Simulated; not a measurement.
## Rh_Be in Be3N2 (P6_3/mmc), charge +1

How does the lattice of Be3N2 (P6_3/mmc) respond to Rh_Be at charge +1, and which states lie at the filling edge? The model is a cell of 120 host atoms with 1 Be taken out and 1 Rh put in.

Method: plane-wave PAW DFT, PBEsol; relaxation and single points of a defect supercell at fixed charge in a uniform background.

## (1) The structure

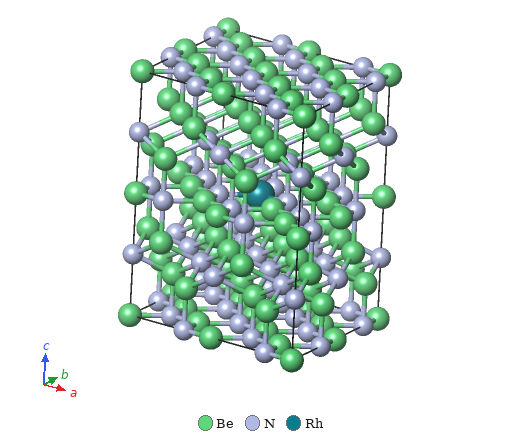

Start, viewed slightly off an axis; beryllium green, nitrogen light blue, rhodium blue. Some periodic images of atoms are drawn too.

The cell holds 120 atoms: 71 Be, 48 N and 1 Rh. Its edges and angles: a = 9.829 Å, b = 9.829 Å, c = 9.710 Å, α = 90.0°, β = 90.0°, γ = 120.0°. It derives from Be3N2 (space group P6_3/mmc). Nearest the centre at fractional (0.500, 0.500, 0.750): Rh106 at 0.00 Å, N118 at 1.64 Å, N119 at 1.64 Å, N30 at 1.64 Å, Be94 at 2.34 Å, Be97 at 2.34 Å, Be9 at 2.34 Å, Be6 at 2.34 Å. The cell carries charge +1.

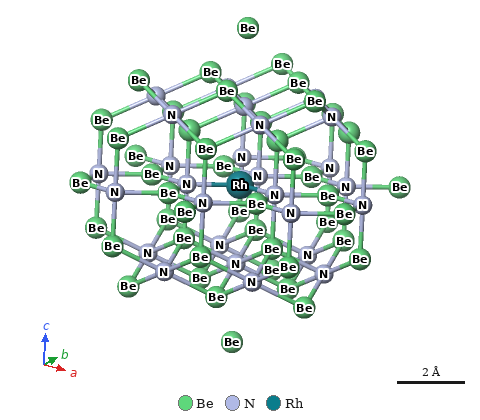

The atoms within 5 Å of the centre. Bonds to atoms that aren't drawn are left out.

Known beforehand: the electronic dielectric constant, (4.54, 4.54, 5.47), and the static one, (11.71, 11.71, 32.82), computed on the host (DFPT, PBEsol).

The cell's shortest repeat is 9.7 Å.

The total moment is held at 4 μB.

## (2) Relaxation, PBEsol

Each atom starts 0.05 Å or so off its site in a random direction: a symmetric start keeps its symmetry, and would miss off-centre moves and Jahn–Teller distortions. Forces are taken at one point at (¼, ¼, ¼). The cell holds 1 electron fewer than the neutral one, with a uniform background that keeps it neutral on the whole. The moment is locked at 4 μB to get this spin state; other moments, where tried, are runs of their own.

The input, qp1_M4.relax/input.yaml:

```yaml
crystal:
  lattice:
    - [8.51188336, 4.91433815, 0.0]
    - [-8.51188336, 4.91433815, 0.0]
    - [0.0, 0.0, 9.71005664]
  atoms:
    - { symbol: Be, position: [0.0, 0.33333333, 0.07824696] }
    - { symbol: Be, position: [0.16666667, 0.16666667, 0.07824696] }
    - { symbol: Be, position: [0.33333333, 0.0, 0.07824696] }
    - { symbol: Be, position: [0.0, 0.16666667, 0.57824696] }
    - { symbol: Be, position: [0.16666667, 0.0, 0.57824696] }
    - { symbol: Be, position: [0.33333333, 0.33333333, 0.57824696] }
    - { symbol: Be, position: [0.0, 0.16666667, 0.92175304] }
    - { symbol: Be, position: [0.16666667, 0.0, 0.92175304] }
    - { symbol: Be, position: [0.33333333, 0.33333333, 0.92175304] }
    - { symbol: Be, position: [0.0, 0.33333333, 0.42175304] }
    - { symbol: Be, position: [0.16666667, 0.16666667, 0.42175304] }
    - { symbol: Be, position: [0.33333333, 0.0, 0.42175304] }
    - { symbol: Be, position: [0.0, 0.0, 0.25] }
    - { symbol: Be, position: [0.16666667, 0.33333333, 0.25] }
    - { symbol: Be, position: [0.33333333, 0.16666667, 0.25] }
    - { symbol: Be, position: [0.0, 0.0, 0.75] }
    - { symbol: Be, position: [0.16666667, 0.33333333, 0.75] }
    - { symbol: Be, position: [0.33333333, 0.16666667, 0.75] }
    - { symbol: "N", position: [0.0, 0.0, 0.0] }
    - { symbol: "N", position: [0.16666667, 0.33333333, 0.0] }
    - { symbol: "N", position: [0.33333333, 0.16666667, 0.0] }
    - { symbol: "N", position: [0.0, 0.0, 0.5] }
    - { symbol: "N", position: [0.16666667, 0.33333333, 0.5] }
    - { symbol: "N", position: [0.33333333, 0.16666667, 0.5] }
    - { symbol: "N", position: [0.0, 0.33333333, 0.25] }
    - { symbol: "N", position: [0.16666667, 0.16666667, 0.25] }
    - { symbol: "N", position: [0.33333333, 0.0, 0.25] }
    - { symbol: "N", position: [0.0, 0.16666667, 0.75] }
    - { symbol: "N", position: [0.16666667, 0.0, 0.75] }
    - { symbol: "N", position: [0.33333333, 0.33333333, 0.75] }
    - { symbol: Be, position: [0.0, 0.83333333, 0.07824696] }
    - { symbol: Be, position: [0.16666667, 0.66666667, 0.07824696] }
    - { symbol: Be, position: [0.33333333, 0.5, 0.07824696] }
    - { symbol: Be, position: [0.0, 0.66666667, 0.57824696] }
    - { symbol: Be, position: [0.16666667, 0.5, 0.57824696] }
    - { symbol: Be, position: [0.33333333, 0.83333333, 0.57824696] }
    - { symbol: Be, position: [0.0, 0.66666667, 0.92175304] }
    - { symbol: Be, position: [0.16666667, 0.5, 0.92175304] }
    - { symbol: Be, position: [0.33333333, 0.83333333, 0.92175304] }
    - { symbol: Be, position: [0.0, 0.83333333, 0.42175304] }
    - { symbol: Be, position: [0.16666667, 0.66666667, 0.42175304] }
    - { symbol: Be, position: [0.33333333, 0.5, 0.42175304] }
    - { symbol: Be, position: [0.0, 0.5, 0.25] }
    - { symbol: Be, position: [0.16666667, 0.83333333, 0.25] }
    - { symbol: Be, position: [0.33333333, 0.66666667, 0.25] }
    - { symbol: Be, position: [0.0, 0.5, 0.75] }
    - { symbol: Be, position: [0.16666667, 0.83333333, 0.75] }
    - { symbol: Be, position: [0.33333333, 0.66666667, 0.75] }
    - { symbol: "N", position: [0.0, 0.5, 0.0] }
    - { symbol: "N", position: [0.16666667, 0.83333333, 0.0] }
    - { symbol: "N", position: [0.33333333, 0.66666667, 0.0] }
    - { symbol: "N", position: [0.0, 0.5, 0.5] }
    - { symbol: "N", position: [0.16666667, 0.83333333, 0.5] }
    - { symbol: "N", position: [0.33333333, 0.66666667, 0.5] }
    - { symbol: "N", position: [0.0, 0.83333333, 0.25] }
    - { symbol: "N", position: [0.16666667, 0.66666667, 0.25] }
    - { symbol: "N", position: [0.33333333, 0.5, 0.25] }
    - { symbol: "N", position: [0.0, 0.66666667, 0.75] }
    - { symbol: "N", position: [0.16666667, 0.5, 0.75] }
    - { symbol: "N", position: [0.33333333, 0.83333333, 0.75] }
    - { symbol: Be, position: [0.5, 0.33333333, 0.07824696] }
    - { symbol: Be, position: [0.66666667, 0.16666667, 0.07824696] }
    - { symbol: Be, position: [0.83333333, 0.0, 0.07824696] }
    - { symbol: Be, position: [0.5, 0.16666667, 0.57824696] }
    - { symbol: Be, position: [0.66666667, 0.0, 0.57824696] }
    - { symbol: Be, position: [0.83333333, 0.33333333, 0.57824696] }
    - { symbol: Be, position: [0.5, 0.16666667, 0.92175304] }
    - { symbol: Be, position: [0.66666667, 0.0, 0.92175304] }
    - { symbol: Be, position: [0.83333333, 0.33333333, 0.92175304] }
    - { symbol: Be, position: [0.5, 0.33333333, 0.42175304] }
    - { symbol: Be, position: [0.66666667, 0.16666667, 0.42175304] }
    - { symbol: Be, position: [0.83333333, 0.0, 0.42175304] }
    - { symbol: Be, position: [0.5, 0.0, 0.25] }
    - { symbol: Be, position: [0.66666667, 0.33333333, 0.25] }
    - { symbol: Be, position: [0.83333333, 0.16666667, 0.25] }
    - { symbol: Be, position: [0.5, 0.0, 0.75] }
    - { symbol: Be, position: [0.66666667, 0.33333333, 0.75] }
    - { symbol: Be, position: [0.83333333, 0.16666667, 0.75] }
    - { symbol: "N", position: [0.5, 0.0, 0.0] }
    - { symbol: "N", position: [0.66666667, 0.33333333, 0.0] }
    - { symbol: "N", position: [0.83333333, 0.16666667, 0.0] }
    - { symbol: "N", position: [0.5, 0.0, 0.5] }
    - { symbol: "N", position: [0.66666667, 0.33333333, 0.5] }
    - { symbol: "N", position: [0.83333333, 0.16666667, 0.5] }
    - { symbol: "N", position: [0.5, 0.33333333, 0.25] }
    - { symbol: "N", position: [0.66666667, 0.16666667, 0.25] }
    - { symbol: "N", position: [0.83333333, 0.0, 0.25] }
    - { symbol: "N", position: [0.5, 0.16666667, 0.75] }
    - { symbol: "N", position: [0.66666667, 0.0, 0.75] }
    - { symbol: "N", position: [0.83333333, 0.33333333, 0.75] }
    - { symbol: Be, position: [0.5, 0.83333333, 0.07824696] }
    - { symbol: Be, position: [0.66666667, 0.66666667, 0.07824696] }
    - { symbol: Be, position: [0.83333333, 0.5, 0.07824696] }
    - { symbol: Be, position: [0.5, 0.66666667, 0.57824696] }
    - { symbol: Be, position: [0.66666667, 0.5, 0.57824696] }
    - { symbol: Be, position: [0.83333333, 0.83333333, 0.57824696] }
    - { symbol: Be, position: [0.5, 0.66666667, 0.92175304] }
    - { symbol: Be, position: [0.66666667, 0.5, 0.92175304] }
    - { symbol: Be, position: [0.83333333, 0.83333333, 0.92175304] }
    - { symbol: Be, position: [0.5, 0.83333333, 0.42175304] }
    - { symbol: Be, position: [0.66666667, 0.66666667, 0.42175304] }
    - { symbol: Be, position: [0.83333333, 0.5, 0.42175304] }
    - { symbol: Be, position: [0.5, 0.5, 0.25] }
    - { symbol: Be, position: [0.66666667, 0.83333333, 0.25] }
    - { symbol: Be, position: [0.83333333, 0.66666667, 0.25] }
    - { symbol: Rh, position: [0.5, 0.5, 0.75], spin: 4.0 }
    - { symbol: Be, position: [0.66666667, 0.83333333, 0.75] }
    - { symbol: Be, position: [0.83333333, 0.66666667, 0.75] }
    - { symbol: "N", position: [0.5, 0.5, 0.0] }
    - { symbol: "N", position: [0.66666667, 0.83333333, 0.0] }
    - { symbol: "N", position: [0.83333333, 0.66666667, 0.0] }
    - { symbol: "N", position: [0.5, 0.5, 0.5] }
    - { symbol: "N", position: [0.66666667, 0.83333333, 0.5] }
    - { symbol: "N", position: [0.83333333, 0.66666667, 0.5] }
    - { symbol: "N", position: [0.5, 0.83333333, 0.25] }
    - { symbol: "N", position: [0.66666667, 0.66666667, 0.25] }
    - { symbol: "N", position: [0.83333333, 0.5, 0.25] }
    - { symbol: "N", position: [0.5, 0.66666667, 0.75] }
    - { symbol: "N", position: [0.66666667, 0.5, 0.75] }
    - { symbol: "N", position: [0.83333333, 0.83333333, 0.75] }
  host:
    repeats: [2, 2, 1]
    atoms:
      - { symbol: Be, position: [0.0, 0.66666667, 0.07824696] }
      - { symbol: Be, position: [0.33333333, 0.33333333, 0.07824696] }
      # ... 28 more atoms of the perfect host
total_charge: 1
basis:
  ecutwfc: 420
  xc_grid: 2
hamiltonian:
  xc: pbesol
kpoints:
  mp_grid: { grid: [1, 1, 1], shift: [0.25, 0.25, 0.25] }
magnetization:
  spin_polarized: true
  initial_magnetization: 4
  spin_locking: { lock_magnetization: hard }
scf:
  occupations: { method: fixed }
  max_iter: 80
output:
  forces: true
  charged_corrections:
    epsilon: [4.54, 4.54, 5.47]
    static_epsilon: [11.71, 11.71, 32.82]
    defect_position: [0.5, 0.5, 0.75]
relax:
  f_tol: 0.02
  max_steps: 80
  random_displacement: { amplitude: 0.05, seed: 6998 }
checkpoint:
  write: "../qp1_M4.relax.run"
  compress: false
  write_wavefunctions: true
  write_every: 100000
```

Started as:

```console
dft run input.yaml --threads 8 --pin off --max-ram 22609MiB --backend cpu --events-out ev --progress --plain --runs-dir out
```

Numbers of over 12 decimals in the logs are rounded to 6 here.

Output:

```text
[... repeated set-up lines and file paths are left out, and long positions are rounded to six places ...]
Engine: dft, aarch64-unknown-linux-gnu
Pseudopotentials: kind: paw
Pseudopotential: Be, paw, valence charge 2, recommended cutoff 420 eV (normal), Be.paw
Pseudopotential: N, paw, valence charge 5, recommended cutoff 420 eV (normal), N.paw
Pseudopotential: Rh, paw, valence charge 17, recommended cutoff 420 eV (normal), Rh.paw
Functional definition: PBEsol
  exchange = pbesol_x
  correlation = pbesol_c
Crystal: 120 atoms, lattice volume = 812.349 Å³
Basis set: ecut = 420 eV, 15933 PW (Γ), exchange–correlation on 144×144×144 points (8 copies of the dense FFT grid, shifted against one another)
Bands: 321, of which v1, the nominal top of the filled ones, is band 199 counted from 1 (198 counted from 0)
Symmetry: 1 space group operations
k-points: 1
Non-local potential: Be, projectors of the file, l = 0: 2, l = 1: 2, l = 2: 1
Non-local potential: N, projectors of the file, l = 0: 2, l = 1: 2, l = 2: 1
Non-local potential: Rh, projectors of the file, l = 0: 3, l = 1: 2, l = 2: 2, l = 3: 1
PAW form: soft (Blöchl's): semilocal exchange-correlation on the pseudo side does not see the compensation charge
PAW frozen core: Be, regenerated for the run's functional, and the local potential with it (the file was generated under x = pbe(κ = 0.804, μ = 0.219515), c = pbe(β = 0.066725))
PAW frozen core: N, regenerated for the run's functional, and the local potential with it (the file was generated under x = pbe(κ = 0.804, μ = 0.219515), c = pbe(β = 0.066725))
PAW frozen core: Rh, regenerated for the run's functional, and the local potential with it (the file was generated under x = pbe(κ = 0.804, μ = 0.219515), c = pbe(β = 0.066725))
PAW one-centre angular grid: Be, 110 points (default); XC on 64 Gauss nodes
PAW one-centre angular grid: N, 110 points (default); XC on 64 Gauss nodes
PAW one-centre angular grid: Rh, 590 points (default); XC on 64 Gauss nodes
Initial density: superposition of atomic densities (chi_scale 0.1, normalization cell, long waves kept (reshape's long-wave potential 0.25 eV rms))
Starting moments: Σ|m| = 4 μB on 1 of 120 sites
Initial wavefunctions: pseudopotential atomic-orbital guess
Functional: x = pbesol(κ = 0.804, μ = 0.123457), c = pbesol(β = 0.046)
SCF iter   1: F=—  HF=-31088.590829 eV  |F-HF|=—  |Δ(HF+E_count)|=         —  Δρ=6.49e-2 (↑6.49e-2 ↓6.32e-2)  dr2=1.39e2  dr2_m=2.47e0  M=4.000 μB ∫|m|=4.005 μB  β_m=0.30  ethr=3.10e-3  ⟨swp⟩=5.0  Hψ=2366  notcnv=0  defer=234
preconditioner: auto → Resta (q_TF=auto, 2.422 Å⁻¹)  ε∞=3.5  [insulator: Δε(μ)=0.367 eV  Ē_g=16.298 eV  n_scr=198 (ndim 8)  ℏωp=25.7 eV  f_vac=0.000  ε∞_Penn≈3.5]
spin=Collinear: Resta preconditioning applied to the charge; magnetization (m = ρ↑ − ρ↓) channel mixes plain (no charge-response kernel on spin).
SCF iter   2: F=—  HF=-31056.457356 eV  |F-HF|=—  |Δ(HF+E_count)|=    3.21e1  Δρ=3.54e-2 (↑3.46e-2 ↓3.54e-2)  dr2=3.72e1  dr2_m=1.69e0  M=4.000 μB ∫|m|=4.003 μB  β_m=0.45  ethr=3.10e-3  ⟨swp⟩=2.0  Hψ=1061  notcnv=0  defer=235
SCF iter   3: F=—  HF=-31046.890164 eV  |F-HF|=—  |Δ(HF+E_count)|=    9.57e0  Δρ=1.43e-2 (↑1.43e-2 ↓1.36e-2)  dr2=3.10e0  dr2_m=3.43e-1  M=4.000 μB ∫|m|=4.018 μB  β_m=0.66  ethr=3.10e-3  ⟨swp⟩=2.0  Hψ=924  notcnv=0  defer=237
SCF iter   4: F=—  HF=-31046.720546 eV  |F-HF|=—  |Δ(HF+E_count)|=   1.70e-1  Δρ=7.55e-3 (↑3.67e-3 ↓7.55e-3)  dr2=1.46e0  dr2_m=4.56e-2  M=4.000 μB ∫|m|=4.016 μB  β_m=0.55  ethr=7.78e-4  ⟨swp⟩=2.5  Hψ=933  notcnv=0  defer=240
SCF iter   5: F=—  HF=-31046.504769 eV  |F-HF|=—  |Δ(HF+E_count)|=   2.16e-1  Δρ=1.18e-3 (↑9.73e-4 ↓1.18e-3)  dr2=3.09e-2  dr2_m=5.21e-4  M=4.000 μB ∫|m|=4.025 μB  β_m=0.71  ethr=3.68e-4  ⟨swp⟩=2.5  Hψ=942  notcnv=0  defer=240
[...]
Magnetization: 4.0000 μB (201.0000 up, 197.0000 down)
Absolute magnetization: 4.0477 μB (∫|ρ↑−ρ↓|, with the PAW one-centre terms)
Spin contamination: 0.0054 ħ² per cell (⟨S²⟩ above its minimum at these occupations)
Per-site moments (μB) at R_I (Å): [(7.657435066803194e-5, 0.684573), (-3.0407495484603824e-6, 0.681853), (3.231943522300407e-5, 0.684040), [... 117 left out ...]
Free energy (F): -31055.769732 eV
Harris-Foulkes:  -31055.769732 eV  (|F-HF|=4.08e-8)
Internal energy: -31055.769732 eV  (E = F + TS)
E sigma→0 (E₀):  -31055.769732 eV
Fermi energy:    9.097636 (↑ 9.616101, ↓ 8.286252) eV
--- Per-component energies (eV) ---
  E_band       = 462.090144
  E_kinetic    = 8524.643302
  E_local      = -12892.461316  (includes V_loc(G=0)·N_el)
  E_nonlocal   = 2878.301233
  E_hartree    = 4374.773966
  E_xc         = -4531.199528
  E_vxc        = -5483.717000  (∫ρ·V_xc dr)
  E_paw        = -13489.480896  (= ΣΔE_a)
  E_vpaw       = -1314.231321  (= ΣTr[D̂ρ^β])
  E_aug_tail   = 0.005456  (compensation charges beyond the density's cutoff)
  E_ewald      = -15922.653617
  E_core_change = 2.301668  (= ΣΔE_core)
  E_smearing   = -0.000000  (= −TS)
  E_closure    = 0.000000  (closes the sum)
  E_deformation_potential = 19.015925  (in the stress; not in F)
  Σ components = -31055.769732   (vs F -31055.769732, Δ=0.00e0)
--- Forces (eV/Å), atoms counted from 1 ---
  atom   1  Be     0.00059340    -0.00338806    -0.00063822
  atom   2  Be     0.00077348    -0.00101605    -0.00147250
  [... 3 atoms left out ...]
  atom   6  Be     0.00332866    -0.00290724    -0.00066607
  [... 2 atoms left out ...]
  atom   9  Be     0.00030454    -0.00230072     0.00303623
  [... 20 atoms left out ...]
  atom  30  N     -0.00593941     0.01208254    -0.00369675
  [... 63 atoms left out ...]
  atom  94  Be     0.01277822    -0.00666754     0.00328594
  atom  95  Be     0.00794254     0.00025670    -0.00442437
  [... 1 atom left out ...]
  atom  97  Be     0.00699791    -0.00455961    -0.00056874
  atom  98  Be     0.00666136     0.00223122    -0.00004298
  [... 7 atoms left out ...]
  atom 106  Rh    -0.00059554    -0.00852156     0.00027199
  [... 11 atoms left out ...]
  atom 118  N      0.00082173     0.00521873     0.00019995
  atom 119  N     -0.00738980     0.00705707     0.00436811
  [... 1 atom left out ...]
  max |Σ_I F_I| component: 9.72e-5 eV/Å
--- Charged-cell corrections in eV (Makov–Payne, q = +1.000 e, ε = [11.710, 11.710, 32.820]) ---
  F (periodic)     = -31055.769732  (uncorrected; the corrections below are reported, never added to it)
  E_corr1          = +0.124288  (monopole, q²α_M/2ε̄L, of the cell on which ε is isotropic)
  F Makov-Payne    = -31055.645444  (F + E_corr1; no measured alignment; for a localised charge, not one spread in a band: unchecked)
  no potential alignment in this run, which stands beside a crystal: run the host's input off dft write-host-input, and read the two finished runs by dft place-levels (neither reads a slab, a wire or a sheet, whose cell leaves a vacuum)
--- Band table (eV) ---
  k-point 0 ↑: bands = ["-70.6884", "-39.1251", "-38.5542", "-38.4302", [... 313 left out ...] "19.8473", "19.9067", "19.9262", "19.9778"]
  k-point 0 ↓: bands = ["-69.1926", "-37.3701", "-37.1401", "-37.0154", [... 313 left out ...] "19.9079", "19.9320", "19.9457", "20.0310"]
--- Relaxed structure (7 steps of the walk, 7 accepted, 0 SCFs on fresh bases) ---
  F+E_penalty+E_count = -31055.76973156 eV   max|allowed force component| = 1.461e-2 eV/Å
  atoms:
    - { symbol: Be, position: [-0.000576, 0.331933, 0.079153] }
    - { symbol: Be, position: [0.163187, 0.163201, 0.079779] }
    [... 3 atoms left out ...]
    - { symbol: Be, position: [0.320747, 0.320616, 0.577594] }
    [... 2 atoms left out ...]
    - { symbol: Be, position: [0.320393, 0.320568, 0.922252] }
    [... 20 atoms left out ...]
    - { symbol: N, position: [0.303829, 0.302950, 0.749979] }
    [... 63 atoms left out ...]
    - { symbol: Be, position: [0.498713, 0.675747, 0.570450] }
    - { symbol: Be, position: [0.677872, 0.499180, 0.576859] }
    [... 1 atom left out ...]
    - { symbol: Be, position: [0.499688, 0.676046, 0.929569] }
    - { symbol: Be, position: [0.677718, 0.499155, 0.923063] }
    [... 7 atoms left out ...]
    - { symbol: Rh, position: [0.501124, 0.509442, 0.750010] }
    [... 11 atoms left out ...]
    - { symbol: N, position: [0.498678, 0.700941, 0.750062] }
    - { symbol: N, position: [0.695460, 0.497781, 0.749930] }
    [... 1 atom left out ...]
[key lines of the parts left out:]
SCF converged after 6 iterations
```

Elapsed: 2.7 min, on 8 threads of Arm Neoverse V2, shared host; peak memory 3.1 GiB.

Step by step:

```csv
step,energy less that of the first step (eV),largest force component (eV/Å)
1,0.0000,18.3237
2,-7.4083,5.9243
3,-9.1943,0.5882
4,-9.1987,0.8862
5,-9.2565,0.0931
6,-9.2595,0.0582
7,-9.2607,0.0146
```

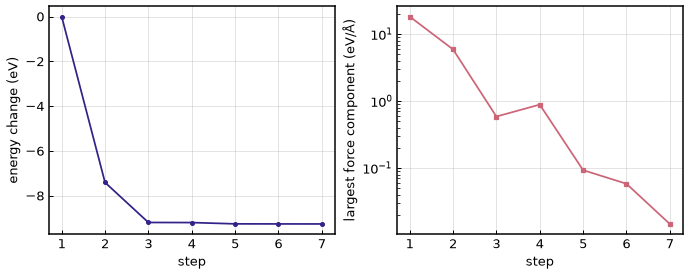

Energy and largest force along the relaxation.

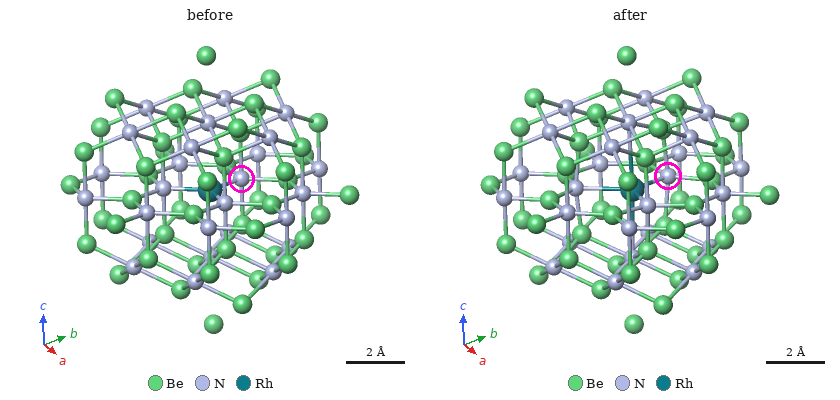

Before and after: the atoms that start within 5 Å of the centre. N118, which moves most, is ringed if it is among them. Bonds to atoms that aren't drawn are left out.

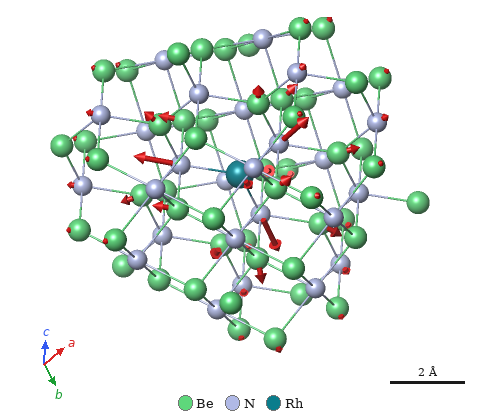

Displacements in the relaxation from the typed sites near the centre, exaggerated, the mean shift taken out; the longest in the cell stands for 0.34 Å. Bonds to atoms that aren't drawn are left out.

The atoms that moved most (Å, from the sites as typed, ahead of the random displacement, the mean shift of all atoms taken out):

| atom | dx | dy | dz | length |
| --- | --- | --- | --- | --- |
| N118 | -0.300 | 0.167 | 0.001 | 0.344 |
| N119 | 0.267 | 0.136 | 0.000 | 0.299 |
| N30 | 0.010 | -0.289 | 0.000 | 0.289 |
| Be48 | -0.129 | -0.022 | 0.023 | 0.132 |
| Be107 | -0.048 | 0.115 | -0.010 | 0.125 |
| Be94 | -0.086 | 0.044 | -0.075 | 0.122 |
| Be9 | 0.001 | -0.121 | 0.005 | 0.121 |
| Be97 | -0.080 | 0.050 | 0.076 | 0.121 |

The largest force component ends at 0.0146 eV/Å, within the tolerance of 0.02 eV/Å. The energy fell by 9.26 eV, counted from the randomly displaced start.

Neighbours of Rh106 at the end:

| atom | distance (Å) |
| --- | --- |
| N118 | 1.894 |
| N119 | 1.970 |
| N30 | 1.986 |
| Be97 | 2.397 |
| Be94 | 2.398 |
| N109 | 2.446 |
| N112 | 2.446 |
| Be98 | 2.454 |
| Be95 | 2.456 |
| Be6 | 2.470 |
| Be9 | 2.470 |

(Continued in part 2 of 2.)

[Logs are printed without paths, hosts, clocks, repeated set-up lines and the standing remarks that a program may print on its own settings, such as how far it seeks lower states.]

[Hosts, paths, dates, database ids (printed as entryN), source tags and the programs' standing remarks are cut or masked in the printed files.]

[A defect's name tells the site on which it was built; relaxed atoms can leave that site.]

[For some hosts the program warned that the k-mesh of the response run may be too coarse for force constants and the static dielectric constant; such warnings are not shown here.]
